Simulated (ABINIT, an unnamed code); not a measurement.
# RbCl (Fm-3m): third-order response, part 2 of 3

Wanted: vibrational spectra of RbCl (Fm-3m) from linear and non-linear response.

ABINIT 10.8.3; DFT LDA, scalar-relativistic, plane waves, PseudoDojo norm-conserving pseudopotentials.

So far. Step 5 (Zone-centre response): The acoustic modes at Γ come out as far as 0.4 cm⁻¹ from zero, where they should vanish, a small numerical error; the Born charges miss their sum rule by 9.5e-4 e, which is good. The relaxed cell has a = 6.378 Å (conventional setting).

The database entry behind the starting cell differs from later determinations by our own check (about 0.5 % short), so it need not match the best structure at ambient conditions.

## 6. Modes with the sum rule

anaddb reads the merged derivatives, imposes the acoustic sum rule and charge neutrality, and adds the LO-TO term along chosen directions.

anaddb.abi

```
ddb_filepath "gamma_DDB"
output_file "anaddb.abo"
outdata_prefix "anaddb"
asr 1
chneut 1
enunit 2
eivec 1
nph1l 1
qph1l 0.0 0.0 0.0 1.0
dieflag 1
nph2l 3
qph2l 
    1.0 0.0 0.0 0.0
    0.0 0.0 1.0 0.0
    1.0 1.0 1.0 0.0
nlflag 1
ramansr 1
alphon 1
prtmbm 1
```

mrgddb.in

```
gamma_DDB
merged
3
dfpt_gammao_DS2_DDB
dfpt_gammao_DS3_DDB
gso_DDB
```

On the command line:

```sh
mrgddb < mrgddb.in > mrgddb.log
OMP_NUM_THREADS=1 anaddb anaddb.abi > anaddb.log
```

anaddb.abo, the main output file:

```text
[banners, grids, parts of the stress and lines that vanish by symmetry left out]
-outvars_anaddb: echo values of input variables ----------------------

 Flags :
[...]
Dielectric Tensor and Effective Charges
[...]
Effective charge tensors after
[...]
1          1       -0.000000000       -0.000000000       -0.000000000
[...]
1          2       -0.000000000       -0.000000000       -0.000000000
[...]
1          3       -0.000000000       -0.000000000       -0.000000000
[...]
2          1       -0.000000000       -0.000000000       -0.000000000
[...]
2          2       -0.000000000       -0.000000000       -0.000000000
[...]
2          3       -0.000000000       -0.000000000       -0.000000000
[...]
Phonon wavevector (reduced coordinates) :  0.00000  0.00000  0.00000
 Phonon energies in Hartree :
[...]
Phonon energies in meV     :
-  0.000000E+00  0.000000E+00  0.000000E+00  1.635560E+01  1.635560E+01
-  1.635560E+01
 Phonon frequencies in cm-1    :
-  0.000000E+00  0.000000E+00  0.000000E+00  1.319168E+02  1.319168E+02
-  1.319168E+02
 Phonon frequencies in Thz     :
-  0.000000E+00  0.000000E+00  0.000000E+00  3.954767E+00  3.954767E+00
-  3.954767E+00
 Phonon energies in Kelvin  :
-  0.000000E+00  0.000000E+00  0.000000E+00  1.897989E+02  1.897989E+02
-  1.897989E+02
[...]
-  1  0.00000000E+00  0.00000000E+00 -2.12995298E-03
-     0.00000000E+00  0.00000000E+00  0.00000000E+00
-  2  0.00000000E+00  0.00000000E+00 -2.12995240E-03
-     0.00000000E+00  0.00000000E+00  0.00000000E+00
[...]
-  1  0.00000000E+00 -2.12995298E-03  0.00000000E+00
-     0.00000000E+00  0.00000000E+00  0.00000000E+00
-  2  0.00000000E+00 -2.12995240E-03  0.00000000E+00
-     0.00000000E+00  0.00000000E+00  0.00000000E+00
[...]
-  1  2.12995298E-03  0.00000000E+00  0.00000000E+00
-     0.00000000E+00  0.00000000E+00  0.00000000E+00
-  2  2.12995240E-03  0.00000000E+00  0.00000000E+00
-     0.00000000E+00  0.00000000E+00  0.00000000E+00
[...]
-  1  0.00000000E+00  0.00000000E+00  1.37180788E-03
-     0.00000000E+00  0.00000000E+00  0.00000000E+00
-  2  0.00000000E+00  0.00000000E+00 -3.30709463E-03
-     0.00000000E+00  0.00000000E+00  0.00000000E+00
[...]
-  1  0.00000000E+00 -1.37180788E-03  0.00000000E+00
-     0.00000000E+00  0.00000000E+00  0.00000000E+00
-  2 -1.13112180E-07  3.30709462E-03  0.00000000E+00
-     0.00000000E+00  0.00000000E+00  0.00000000E+00
[...]
-  1  1.37180788E-03  0.00000000E+00  0.00000000E+00
-     0.00000000E+00  0.00000000E+00  0.00000000E+00
-  2 -3.30709462E-03 -1.13112120E-07  0.00000000E+00
-     0.00000000E+00  0.00000000E+00  0.00000000E+00
[...]
-     1          0.000000    -0.000000    -0.000000     0.000000
-     2         -0.000000    -0.000000     0.000000     0.000000
-     3          0.000000     0.000000    -0.000000     0.000000
-     4         -0.000000    -0.000000     1.513220     1.513220
-     5         -0.000000    -1.513220     0.000000     1.513220
-     6          1.513220     0.000000     0.000000     1.513220
[...]
-   1     Real    0.0000E+00  0.0000E+00  0.0000E+00  0.0000E+00  0.0000E+00  0.0000E+00  0.0000E+00
[...]
-   2     Real    0.0000E+00  0.0000E+00  0.0000E+00  0.0000E+00  0.0000E+00  0.0000E+00  0.0000E+00
[...]
-   3     Real    0.0000E+00  0.0000E+00  0.0000E+00  0.0000E+00  0.0000E+00  0.0000E+00  0.0000E+00
[...]
-   4     Real    0.0000E+00  0.0000E+00  2.9353E-05  0.0000E+00  0.0000E+00  0.0000E+00  2.9353E-05
[...]
-   5     Real    0.0000E+00  2.9353E-05  0.0000E+00  0.0000E+00  0.0000E+00  0.0000E+00  2.9353E-05
[...]
-   6     Real    2.9353E-05  0.0000E+00  0.0000E+00  0.0000E+00  0.0000E+00  0.0000E+00  2.9353E-05
[...]
-         0.000000000       0.000000000       0.000000000
-         0.000000000       0.000000000       0.000000000
[...]
Phonon at Gamma, with non-analyticity in the
[...]
Phonon energies in Hartree :
[...]
Phonon energies in meV     :
-  0.000000E+00  0.000000E+00  0.000000E+00  1.635560E+01  1.635560E+01
-  2.270015E+01
 Phonon frequencies in cm-1    :
-  0.000000E+00  0.000000E+00  0.000000E+00  1.319168E+02  1.319168E+02
-  1.830890E+02
 Phonon frequencies in Thz     :
-  0.000000E+00  0.000000E+00  0.000000E+00  3.954767E+00  3.954767E+00
-  5.488872E+00
 Phonon energies in Kelvin  :
-  0.000000E+00  0.000000E+00  0.000000E+00  1.897989E+02  1.897989E+02
-  2.634243E+02
[...]
-  1  0.00000000E+00  0.00000000E+00 -2.12995298E-03
[...]
-  2  0.00000000E+00  0.00000000E+00 -2.12995240E-03
[...]
Phonon at Gamma, with non-analyticity in the
[...]
Phonon energies in Hartree :
[...]
Phonon energies in meV     :
-  0.000000E+00  0.000000E+00  0.000000E+00  1.635560E+01  1.635560E+01
-  2.270015E+01
 Phonon frequencies in cm-1    :
-  0.000000E+00  0.000000E+00  0.000000E+00  1.319168E+02  1.319168E+02
-  1.830890E+02
 Phonon frequencies in Thz     :
-  0.000000E+00  0.000000E+00  0.000000E+00  3.954767E+00  3.954767E+00
-  5.488872E+00
 Phonon energies in Kelvin  :
-  0.000000E+00  0.000000E+00  0.000000E+00  1.897989E+02  1.897989E+02
-  2.634243E+02
[...]
Phonon at Gamma, with non-analyticity in the
[...]
Phonon energies in Hartree :
[...]
Phonon energies in meV     :
-  0.000000E+00  0.000000E+00  0.000000E+00  1.635560E+01  1.635560E+01
-  2.270015E+01
 Phonon frequencies in cm-1    :
-  0.000000E+00  0.000000E+00  0.000000E+00  1.319168E+02  1.319168E+02
-  1.830890E+02
 Phonon frequencies in Thz     :
-  0.000000E+00  0.000000E+00  0.000000E+00  3.954767E+00  3.954767E+00
-  5.488872E+00
 Phonon energies in Kelvin  :
-  0.000000E+00  0.000000E+00  0.000000E+00  1.897989E+02  1.897989E+02
-  2.634243E+02
[...]
-  1  3.46080276E-07 -2.12995266E-03 -1.07438637E-06
[...]
-  2  3.45986384E-07 -2.12995217E-03 -1.07447987E-06
[...]
-  1  2.12995291E-03  3.45894161E-07  2.59983032E-07
[...]
-  2  2.12995242E-03  3.45987858E-07  2.60076752E-07
[...]
-  1  1.52589286E-04  8.84676642E-04 -1.03726593E-03
[...]
-  2 -3.67855599E-04 -2.13273988E-03  2.50059548E-03
[...]
-  1  1.10963406E-03 -6.86963228E-04 -4.22670832E-04
[...]
-  2 -2.67505741E-03  1.65610100E-03  1.01895641E-03
[...]
-         0.000000000       0.000000000       0.000000000
-         0.000000000       0.000000000       0.000000000
[...]
-         0.000000000       0.000000000       0.000000000
-         0.000000000       0.000000000       0.000000000
-         0.000000000       0.000000000       0.000000000
[...]
-         0.000000000       0.000000000       0.000000000
-         0.000000000       0.000000000       0.000000000
-         0.000000000       0.000000000       0.000000000
[...]
Direction                     Dielectric constant
[...]
0.00000   0.00000   1.00000      4.85085276
   1.00000   1.00000   1.00000      4.85085276
-
```

This step gave:

```yaml
mean_static_dielectric_constant: 4.851
highest_mode_moved_by_the_lo_to_term: 183.1 cm⁻¹
```

No LO-TO term; unit eigenvectors of the mass-weighted matrix, from anaddb's displacements. Modes at Γ, with each element's share of the kinetic energy:

```tsv
mode	frequency (cm⁻¹)	symmetry	Rb %	Cl %
1	0.0	acoustic	71	29
2	0.0	acoustic	71	29
3	0.0	acoustic	71	29
4	131.9	T1u	29	71
5	131.9	T1u	29	71
6	131.9	T1u	29	71
```

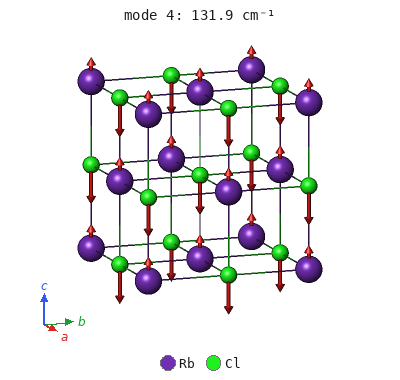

Displacement patterns of mode 4 at Γ; arrows are exaggerated. Some periodic images of atoms are drawn too.

Trace of the oscillator strength, degenerate modes summed. Lines of the infrared spectrum (strongest = 100):

```tsv
position (cm⁻¹)	lines merged	IR intensity, relative
132	3	100
```

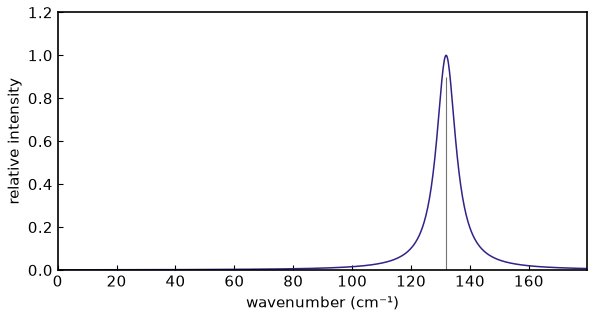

The infrared spectrum, broadened with Lorentzians of width 8 cm⁻¹; bars mark the lines.

Static dielectric tensor (ions relaxed, fixed cell):

```
4.85 0.00 0.00
0.00 4.85 0.00
0.00 0.00 4.85
```

The rule moves no optical mode by more than 0.1 cm⁻¹.

## 7. Sum rules set otherwise (asr 0)

Without the rule the raw error of the acoustic modes shows.

Changes to anaddb.abi since step 6:

```diff
@@ -3,4 +3,4 @@
 outdata_prefix "anaddb"
-asr 1
-chneut 1
+asr 0
+chneut 0
 enunit 2
```

mrgddb.in is that of step 6.

anaddb.abo, the main output file:

```text
[banners, grids, parts of the stress and lines that vanish by symmetry left out]
-outvars_anaddb: echo values of input variables ----------------------

 Flags :
[...]
Dielectric Tensor and Effective Charges
[...]
Effective charge tensors after
[...]
1          1       -0.000000000       -0.000000000       -0.000000000
[...]
1          2       -0.000000000       -0.000000000       -0.000000000
[...]
1          3       -0.000000000       -0.000000000       -0.000000000
[...]
2          1       -0.000000000       -0.000000000       -0.000000000
[...]
2          2       -0.000000000       -0.000000000       -0.000000000
[...]
2          3       -0.000000000       -0.000000000       -0.000000000
[...]
Phonon wavevector (reduced coordinates) :  0.00000  0.00000  0.00000
 Phonon energies in Hartree :
[...]
Phonon energies in meV     :
-  5.079969E-02  5.079970E-02  5.079974E-02  1.635578E+01  1.635578E+01
-  1.635578E+01
 Phonon frequencies in cm-1    :
-  4.097271E-01  4.097272E-01  4.097276E-01  1.319182E+02  1.319182E+02
-  1.319182E+02
 Phonon frequencies in Thz     :
-  1.228331E-02  1.228331E-02  1.228332E-02  3.954809E+00  3.954809E+00
-  3.954809E+00
 Phonon energies in Kelvin  :
-  5.895059E-01  5.895061E-01  5.895066E-01  1.898009E+02  1.898009E+02
-  1.898009E+02
[...]
-  1  0.00000000E+00  0.00000000E+00  2.12997028E-03
-     0.00000000E+00  0.00000000E+00  0.00000000E+00
-  2  0.00000000E+00  0.00000000E+00  2.12991071E-03
-     0.00000000E+00  0.00000000E+00  0.00000000E+00
[...]
-  1  0.00000000E+00  2.12997028E-03  0.00000000E+00
-     0.00000000E+00  0.00000000E+00  0.00000000E+00
-  2  0.00000000E+00  2.12991071E-03  0.00000000E+00
-     0.00000000E+00  0.00000000E+00  0.00000000E+00
[...]
-  1  2.12997028E-03  0.00000000E+00  0.00000000E+00
-     0.00000000E+00  0.00000000E+00  0.00000000E+00
-  2  2.12991071E-03  0.00000000E+00  0.00000000E+00
-     0.00000000E+00  0.00000000E+00  0.00000000E+00
[...]
-  1  0.00000000E+00  0.00000000E+00 -1.37178103E-03
-     0.00000000E+00  0.00000000E+00  0.00000000E+00
-  2  0.00000000E+00  0.00000000E+00  3.30712148E-03
-     0.00000000E+00  0.00000000E+00  0.00000000E+00
[...]
-  1  0.00000000E+00  1.37178103E-03  0.00000000E+00
-     0.00000000E+00  0.00000000E+00  0.00000000E+00
-  2  0.00000000E+00 -3.30712148E-03  0.00000000E+00
-     0.00000000E+00  0.00000000E+00  0.00000000E+00
[...]
-  1  1.37178103E-03  0.00000000E+00  0.00000000E+00
-     0.00000000E+00  0.00000000E+00  0.00000000E+00
-  2 -3.30712148E-03  0.00000000E+00  0.00000000E+00
-     0.00000000E+00  0.00000000E+00  0.00000000E+00
[...]
-     1          0.000000     0.000000     0.000696     0.000696
-     2          0.000000     0.000696     0.000000     0.000696
-     3          0.000696    -0.000000     0.000000     0.000696
-     4         -0.000000    -0.000000    -1.512957     1.512957
-     5         -0.000000     1.512957    -0.000000     1.512957
-     6          1.512957     0.000000     0.000000     1.512957
[...]
-   1     Real    0.0000E+00  0.0000E+00  4.3988E-12  0.0000E+00  0.0000E+00  0.0000E+00  4.3988E-12
[...]
-   2     Real    0.0000E+00  4.3988E-12  0.0000E+00  0.0000E+00  0.0000E+00  0.0000E+00  4.3988E-12
[...]
-   3     Real    4.3988E-12  0.0000E+00  0.0000E+00  0.0000E+00  0.0000E+00  0.0000E+00  4.3988E-12
[...]
-   4     Real    0.0000E+00  0.0000E+00  2.9343E-05  0.0000E+00  0.0000E+00  0.0000E+00  2.9343E-05
[...]
-   5     Real    0.0000E+00  2.9343E-05  0.0000E+00  0.0000E+00  0.0000E+00  0.0000E+00  2.9343E-05
[...]
-   6     Real    2.9343E-05  0.0000E+00  0.0000E+00  0.0000E+00  0.0000E+00  0.0000E+00  2.9343E-05
[...]
-         0.000000000       0.000000000       0.000000000
-         0.000000000       0.000000000       0.000000000
[...]
Phonon at Gamma, with non-analyticity in the
[...]
Phonon energies in Hartree :
[...]
Phonon energies in meV     :
-  5.079969E-02  5.079970E-02  5.098916E-02  1.635578E+01  1.635578E+01
-  2.269842E+01
 Phonon frequencies in cm-1    :
-  4.097271E-01  4.097272E-01  4.112553E-01  1.319182E+02  1.319182E+02
-  1.830751E+02
 Phonon frequencies in Thz     :
-  1.228331E-02  1.228331E-02  1.232912E-02  3.954809E+00  3.954809E+00
-  5.488453E+00
 Phonon energies in Kelvin  :
-  5.895059E-01  5.895061E-01  5.917047E-01  1.898009E+02  1.898009E+02
-  2.634042E+02
[...]
-  1  0.00000000E+00  0.00000000E+00 -2.12997028E-03
[...]
-  2  0.00000000E+00  0.00000000E+00 -2.12991071E-03
[...]
Phonon at Gamma, with non-analyticity in the
[...]
Phonon energies in Hartree :
[...]
Phonon energies in meV     :
-  5.079970E-02  5.079974E-02  5.098911E-02  1.635578E+01  1.635578E+01
-  2.269842E+01
 Phonon frequencies in cm-1    :
-  4.097272E-01  4.097276E-01  4.112549E-01  1.319182E+02  1.319182E+02
-  1.830751E+02
 Phonon frequencies in Thz     :
-  1.228331E-02  1.228332E-02  1.232911E-02  3.954809E+00  3.954809E+00
-  5.488453E+00
 Phonon energies in Kelvin  :
-  5.895061E-01  5.895066E-01  5.917040E-01  1.898009E+02  1.898009E+02
-  2.634042E+02
[...]
Phonon at Gamma, with non-analyticity in the
[...]
Phonon energies in Hartree :
[...]
Phonon energies in meV     :
-  5.079970E-02  5.079973E-02  5.098913E-02  1.635578E+01  1.635578E+01
-  2.269842E+01
 Phonon frequencies in cm-1    :
-  4.097272E-01  4.097275E-01  4.112551E-01  1.319182E+02  1.319182E+02
-  1.830751E+02
 Phonon frequencies in Thz     :
-  1.228331E-02  1.228332E-02  1.232912E-02  3.954809E+00  3.954809E+00
-  5.488453E+00
 Phonon energies in Kelvin  :
-  5.895060E-01  5.895064E-01  5.917043E-01  1.898009E+02  1.898009E+02
-  2.634042E+02
[...]
-  1  1.72619733E-03 -1.04555031E-03 -6.81058525E-04
[...]
-  2  1.72614900E-03 -1.04552112E-03 -6.81039534E-04
[...]
-  1  1.22979297E-03  1.22953386E-03  1.22944752E-03
[...]
-  2  1.23026144E-03  1.23000233E-03  1.22991600E-03
[...]
-  1  1.52577020E-04  8.84665071E-04 -1.03724209E-03
[...]
-  2 -3.67836213E-04 -2.13277104E-03  2.50060726E-03
[...]
-  1  1.10961362E-03 -6.86942384E-04 -4.22671233E-04
[...]
-  2 -2.67508221E-03  1.65609661E-03  1.01898560E-03
[...]
-         0.000000000       0.000000000       0.000000000
-         0.000000000       0.000000000       0.000000000
[...]
-         0.000000000       0.000000000       0.000000000
-         0.000000000       0.000000000       0.000000000
-         0.000000000       0.000000000       0.000000000
[...]
-         0.000000000       0.000000000       0.000000000
-         0.000000000       0.000000000       0.000000000
-         0.000000000       0.000000000       0.000000000
[...]
Direction                     Dielectric constant
[...]
0.00000   0.00000   1.00000      4.85001027
   1.00000   1.00000   1.00000      4.85001027
-
```

Numbers from this step:

```
mean static dielectric constant : 4.85
```

Zone-centre frequencies as printed; negative means imaginary. Modes:

```tsv
mode	frequency (cm⁻¹)
1	0.41
2	0.41
3	0.41
4	131.9
5	131.9
6	131.9
```

(Part 2 of 3 ends here.)

[Host names and launcher messages were left out of these logs when they were recorded.]

[Logs are printed without paths, hosts, clocks, repeated set-up lines and the standing remarks that a program may print on its own settings, such as how far it seeks lower states.]

[Hosts, paths, dates, database ids (printed as entryN), source tags and the programs' standing remarks are cut or masked in the printed files.]
